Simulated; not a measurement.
# C₃H₈OSi: a spread of methods and bases, part 2 of 2

Gaussian basis; the settings change from run to run. The steps go on from the part before.

### 7 RPBE/aug-cc-pVDZ

This run has coordinates scaled by 1.25, a point charge of -1.00 e beside it.

The input, in.yaml:

```yaml
crystal:
  periodic: [false, false, false]
  atoms:
    - {symbol: C, position_ang: [-1.402483, -0.501491, -1.113044]}
    - {symbol: C, position_ang: [-0.217155, -0.144664, 0.316516]}
    - {symbol: C, position_ang: [1.256124, -1.329491, 0.356934]}
    - {symbol: O, position_ang: [0.400320, 1.519337, 0.137099]}
    - {symbol: Si, position_ang: [0.076886, 2.976930, 1.555215]}
    - {symbol: H, position_ang: [-2.452957, 0.369600, -1.099034]}
    - {symbol: H, position_ang: [-0.752669, -0.372953, -2.307348]}
    - {symbol: H, position_ang: [-1.894827, -1.771568, -1.019960]}
    - {symbol: H, position_ang: [-0.902998, -0.234490, 1.506389]}
    - {symbol: H, position_ang: [1.978701, -1.222453, -0.797002]}
    - {symbol: H, position_ang: [0.828431, -2.619817, 0.484529]}
    - {symbol: H, position_ang: [2.078541, -1.042601, 1.407581]}
    - {symbol: H, position_ang: [1.029462, 4.330411, 0.590625]}
basis:
  gaussian: {orbitals: aug-cc-pVDZ, point_charges: [{charge: -1.00, position_ang: [6.545, 0.761, -0.467]}]}
hamiltonian: {xc: {name: RPBE}}
output: {forces: true}
```

Command:

```bash
dft run in.yaml --threads 4 --pin off --events-out ev --progress --plain --max-ram 10444MiB
```

Standard output, cut to the lines that bear on the results:

```text
Functional definition: RPBE
  name "RPBE"
  cite "Hammer, Hansen & Nørskov, Phys. Rev. B 59, 7413 (1999) doi:10.1103/PhysRevB.59.7413"
  cite "Perdew, Burke & Ernzerhof, Phys. Rev. Lett. 77, 3865 (1996) doi:10.1103/PhysRevLett.77.3865"
[...]
1712 factors; their error is unknown
[...]
mean field -13156.59240877 eV, -483.4958531637 hartree, gradient 1.3e-5 eV, S^2 0.000000; 0 other end points of the search recorded, 0 dependent functions left out
[...]
reference -13156.59251507 eV, -483.4958570702 hartree; 24, 24 occupied and 167, 167 virtual orbitals, 1712 factors
Total energy: -13156.59251507 eV, -483.4958570702 hartree
Atom 0 at    -1.402483    -0.501491    -1.113044 Å, force    -0.214533     0.103088    -0.617610 eV/Å
Atom 1 at    -0.217155    -0.144664     0.316516 Å, force    -0.314302    -0.060229     0.801359 eV/Å
[...]
Atom 3 at     0.400320     1.519337     0.137099 Å, force    -1.638117    -1.117505     2.110951 eV/Å
Atom 4 at     0.076886     2.976930     1.555215 Å, force     1.486261    -1.169821    -3.238983 eV/Å
Atom 5 at    -2.452957     0.369600    -1.099034 Å, force     3.240828    -2.586452     0.063788 eV/Å
Atom 6 at    -0.752669    -0.372953    -2.307348 Å, force    -1.903883    -0.367783     3.725733 eV/Å
Atom 7 at    -1.894827    -1.771568    -1.019960 Å, force     1.576698     3.792623    -0.135346 eV/Å
Atom 8 at    -0.902998    -0.234490     1.506389 Å, force     1.996345     0.331866    -3.512403 eV/Å
Atom 9 at     1.978701    -1.222453    -0.797002 Å, force    -2.275009    -0.217155     3.575812 eV/Å
Atom 10 at     0.828431    -2.619817     0.484529 Å, force     1.054865     3.934406    -0.378057 eV/Å
Atom 11 at     2.078541    -1.042601     1.407581 Å, force    -2.618040    -0.738360    -3.240891 eV/Å
Atom 12 at     1.029462     4.330411     0.590625 Å, force    -1.132925    -1.700191     1.032293 eV/Å
Dipole moment:     0.082704    -0.305694     0.198081 e Å
```

It took 2.8 s on 4 threads of Arm Neoverse V2, shared host.

Largest force 4.244 eV/Å, dipole 1.79 D.

### 8 SPW92/def2-mTZVP

Options: atoms shaken by 0.08 Å, relativity set to none.

The input, in.yaml:

```yaml
crystal:
  periodic: [false, false, false]
  atoms:
    - {symbol: C, position_ang: [-1.037284, -0.264382, -0.970875]}
    - {symbol: C, position_ang: [-0.189587, -0.167464, 0.253129]}
    - {symbol: C, position_ang: [1.046812, -0.973390, 0.324098]}
    - {symbol: O, position_ang: [0.208109, 1.248882, 0.054334]}
    - {symbol: Si, position_ang: [0.024089, 2.218853, 1.117479]}
    - {symbol: H, position_ang: [-1.872163, 0.444322, -0.812773]}
    - {symbol: H, position_ang: [-0.638036, -0.307969, -1.953129]}
    - {symbol: H, position_ang: [-1.685278, -1.317018, -0.737489]}
    - {symbol: H, position_ang: [-0.693759, -0.293240, 1.260480]}
    - {symbol: H, position_ang: [1.553759, -0.963461, -0.549472]}
    - {symbol: H, position_ang: [0.647815, -2.017903, 0.397688]}
    - {symbol: H, position_ang: [1.682830, -0.856690, 1.339120]}
    - {symbol: H, position_ang: [0.937085, 3.319729, 0.403753]}
basis:
  gaussian: {orbitals: def2-mTZVP}
hamiltonian: {xc: {name: SPW92}, pseudopotentials: {relativity: none}}
output: {forces: true}
```

Same command.

Standard output, cut to the lines that bear on the results:

```text
Functional definition: SPW92
  name "SPW92"
  cite "Dirac, Proc. Camb. Phil. Soc. 26, 376 (1930) doi:10.1017/S0305004100016108"
  cite "Slater, Phys. Rev. 81, 385 (1951) doi:10.1103/PhysRev.81.385"
  cite "Perdew & Wang, Phys. Rev. B 45, 13244 (1992) doi:10.1103/PhysRevB.45.13244"
[...]
1270 factors; their error is unknown
[...]
mean field -13088.40102699 eV, -480.9898661049 hartree, gradient 1.7e-5 eV, S^2 0.000000; 0 other end points of the search recorded, 0 dependent functions left out
[...]
reference -13088.40107126 eV, -480.9898677319 hartree; 24, 24 occupied and 103, 103 virtual orbitals, 1270 factors
Total energy: -13088.40107126 eV, -480.9898677319 hartree
Atom 0 at    -1.037284    -0.264382    -0.970875 Å, force    -3.980663    -4.179849     3.306597 eV/Å
Atom 1 at    -0.189587    -0.167464     0.253129 Å, force     0.832241     1.934933    -0.803967 eV/Å
[...]
Atom 3 at     0.208109     1.248882     0.054334 Å, force     1.888236    -7.595217    -6.249092 eV/Å
Atom 4 at     0.024089     2.218853     1.117479 Å, force    -0.770954     7.889373     7.485362 eV/Å
Atom 5 at    -1.872163     0.444322    -0.812773 Å, force     0.342232     0.226949    -0.586977 eV/Å
Atom 6 at    -0.638036    -0.307969    -1.953129 Å, force     0.834802     0.181290    -0.909075 eV/Å
Atom 7 at    -1.685278    -1.317018    -0.737489 Å, force     1.475336     2.025186    -1.137679 eV/Å
Atom 8 at    -0.693759    -0.293240     1.260480 Å, force    -0.331093     0.436885    -0.852591 eV/Å
Atom 9 at     1.553759    -0.963461    -0.549472 Å, force     2.390336     0.409984    -2.916278 eV/Å
Atom 10 at     0.647815    -2.017903     0.397688 Å, force     0.311455     0.147622     0.056374 eV/Å
Atom 11 at     1.682830    -0.856690     1.339120 Å, force    -1.153795     0.189345    -2.285442 eV/Å
Atom 12 at     0.937085     3.319729     0.403753 Å, force    -0.424733    -0.036210     0.300532 eV/Å
Dipole moment:    -0.069614    -0.571206    -0.142225 e Å
```

Run time: 0.9 s. Hardware: 4 threads of Arm Neoverse V2, shared host.

Largest force 10.903 eV/Å, dipole 2.85 D.

### 9 B3LYP/aug-pcseg-2

Set apart from the defaults: charge +1, multiplicity 2, coordinates scaled by 1.25.

The input, in.yaml:

```yaml
crystal:
  periodic: [false, false, false]
  atoms:
    - {symbol: C, position_ang: [-1.402483, -0.501491, -1.113044]}
    - {symbol: C, position_ang: [-0.217155, -0.144664, 0.316516]}
    - {symbol: C, position_ang: [1.256124, -1.329491, 0.356934]}
    - {symbol: O, position_ang: [0.400320, 1.519337, 0.137099]}
    - {symbol: Si, position_ang: [0.076886, 2.976930, 1.555215]}
    - {symbol: H, position_ang: [-2.452957, 0.369600, -1.099034]}
    - {symbol: H, position_ang: [-0.752669, -0.372953, -2.307348]}
    - {symbol: H, position_ang: [-1.894827, -1.771568, -1.019960]}
    - {symbol: H, position_ang: [-0.902998, -0.234490, 1.506389]}
    - {symbol: H, position_ang: [1.978701, -1.222453, -0.797002]}
    - {symbol: H, position_ang: [0.828431, -2.619817, 0.484529]}
    - {symbol: H, position_ang: [2.078541, -1.042601, 1.407581]}
    - {symbol: H, position_ang: [1.029462, 4.330411, 0.590625]}
basis:
  gaussian: {orbitals: aug-pcseg-2}
total_charge: 1
magnetization: {spin_polarized: true, initial_magnetization: 1}
hamiltonian: {xc: {name: B3LYP}}
```

The command is unchanged.

Standard output, cut to the lines that bear on the results:

```text
Functional definition: B3LYP
  name "B3LYP"
  cite "Stephens, Devlin, Chabalowski & Frisch, J. Phys. Chem. 98, 11623 (1994) doi:10.1021/j100096a001"
  cite "Becke, Phys. Rev. A 38, 3098 (1988) doi:10.1103/PhysRevA.38.3098"
  cite "Lee, Yang & Parr, Phys. Rev. B 37, 785 (1988) doi:10.1103/PhysRevB.37.785"
  cite "Vosko, Wilk & Nusair, Can. J. Phys. 58, 1200 (1980) doi:10.1139/p80-159"
[...]
1639 factors; their error is unknown
[...]
mean field -13149.58067735 eV, -483.2381767866 hartree, gradient 9.7e-6 eV, S^2 0.780470; 5 other end points of the search recorded, 0 dependent functions left out
reference -13149.58106161 eV, -483.2381909080 hartree; 24, 23 occupied and 394, 395 virtual orbitals, 1639 factors
Total energy: -13149.58106161 eV, -483.2381909080 hartree
```

Wall time 62 s (4 threads of Arm Neoverse V2, shared host); peak memory 2.6 GiB.

⟨S²⟩ 0.780.

### 10 CAM-B3LYP/def2-mTZVP

Set apart from the defaults: multiplicity 3, D3(BJ) dispersion.

The input, in.yaml:

```yaml
crystal:
  periodic: [false, false, false]
  atoms:
    - {symbol: C, position_ang: [-1.121986, -0.401193, -0.890435]}
    - {symbol: C, position_ang: [-0.173724, -0.115731, 0.253212]}
    - {symbol: C, position_ang: [1.004899, -1.063593, 0.285547]}
    - {symbol: O, position_ang: [0.320256, 1.215470, 0.109679]}
    - {symbol: Si, position_ang: [0.061508, 2.381544, 1.244172]}
    - {symbol: H, position_ang: [-1.962366, 0.295680, -0.879227]}
    - {symbol: H, position_ang: [-0.602135, -0.298362, -1.845878]}
    - {symbol: H, position_ang: [-1.515862, -1.417255, -0.815968]}
    - {symbol: H, position_ang: [-0.722399, -0.187592, 1.205111]}
    - {symbol: H, position_ang: [1.582961, -0.977963, -0.637602]}
    - {symbol: H, position_ang: [0.662745, -2.095854, 0.387623]}
    - {symbol: H, position_ang: [1.662833, -0.834081, 1.126065]}
    - {symbol: H, position_ang: [0.823570, 3.464329, 0.472500]}
basis:
  gaussian: {orbitals: def2-mTZVP}
magnetization: {spin_polarized: true, initial_magnetization: 2}
hamiltonian: {xc: {name: CAM-B3LYP}, dispersion: d3bj}
```

Launched as before.

Standard output, cut to the lines that bear on the results:

```text
Functional definition: CAM-B3LYP
  name "CAM-B3LYP"
  cite "Yanai, Tew & Handy, Chem. Phys. Lett. 393, 51 (2004) doi:10.1016/j.cplett.2004.06.011"
  cite "Iikura, Tsuneda, Yanai & Hirao, J. Chem. Phys. 115, 3540 (2001) doi:10.1063/1.1383587"
  cite "Becke, Phys. Rev. A 38, 3098 (1988) doi:10.1103/PhysRevA.38.3098"
  cite "Lee, Yang & Parr, Phys. Rev. B 37, 785 (1988) doi:10.1103/PhysRevB.37.785"
  cite "Vosko, Wilk & Nusair, Can. J. Phys. 58, 1200 (1980) doi:10.1139/p80-159"
[...]
  # Exact exchange under (alpha + beta erf(omega r))/r, Becke's under what is left of 1/r.
[...]
1279 factors; their error is unknown
388 factors; integrals over basis functions are off by at most 1.2e-5 eV
[...]
mean field -13163.14626467 eV, -483.7367029257 hartree, gradient 7.8e-5 eV, S^2 2.004019; 0 other end points of the search recorded, 0 dependent functions left out
reference -13163.14641596 eV, -483.7367084856 hartree; 25, 23 occupied and 102, 104 virtual orbitals, 1279 factors
Total energy: -13163.36455269 eV, -483.7447248625 hartree
```

Run time: 2.8 s. Hardware: 4 threads of Arm Neoverse V2, shared host.

⟨S²⟩ 2.004.

### 11 The runs in one table

| level | charge | multiplicity | geometry | functions | energy (eV) | time |
| --- | --- | --- | --- | --- | --- | --- |
| BLYP/x2c-TZVPPall | 0 | 1 | relaxed | 278 | -13185.976 | 3.1 s |
| B97M-V/def2-mTZVP | 0 | 1 | shaken | 127 | -13119.514 | 5.5 s |
| PBE0-DH/cc-pVTZ-DK | 0 | 1 | relaxed | 266 | -13177.233 | 17 s |
| BLYP/aug-pcseg-2 | 1 | 2 | relaxed | 418 | -13158.596 | 18 s |
| revPBE0/ANO-RCC-VTZP | 0 | 1 | relaxed | 266 | -13184.419 | 5.5 s |
| RPBE/aug-cc-pVDZ | 0 | 1 | scaled, point charge | 191 | -13156.593 | 2.8 s |
| SPW92/def2-mTZVP | 0 | 1 | shaken | 127 | -13088.401 | 0.9 s |
| B3LYP/aug-pcseg-2 | 1 | 2 | scaled | 418 | -13149.581 | 62 s |
| CAM-B3LYP/def2-mTZVP | 0 | 3 | relaxed | 127 | -13163.365 | 2.8 s |

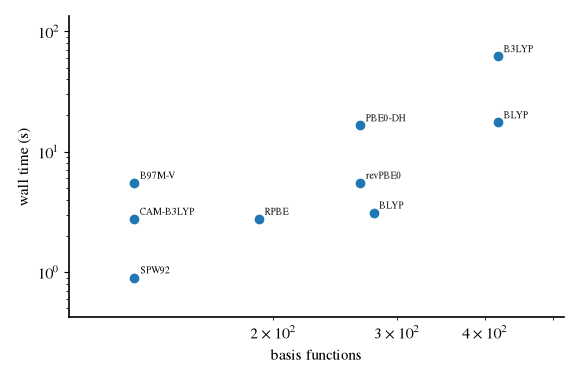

Wall time against the number of basis functions (shared host).

### 12 Results

This closing draws on all 2 parts.

```
                                         quantity                    value
                                             runs                        9
                                         quickest  SPW92/def2-mTZVP, 0.9 s
                                          slowest  B3LYP/aug-pcseg-2, 62 s
spread of total energies, same state and geometry                   8.7 eV
                  dipole, same state and geometry           1.50 to 1.60 D
```

Run time spans a factor of 69, from SPW92/def2-mTZVP to B3LYP/aug-pcseg-2. The jobs differ in tasks and options as well as level. The totals spread over 9 eV; they can't be compared across methods or bases. At the PBE0-D4/def2-TZVP geometry and in the same state, the sound runs without point charges leave forces up to 0.76 eV/Å (BLYP/x2c-TZVPPall), against 10.9 eV/Å where the atoms were moved. At that geometry and state the dipole changes by 7 % between the lowest and highest value.
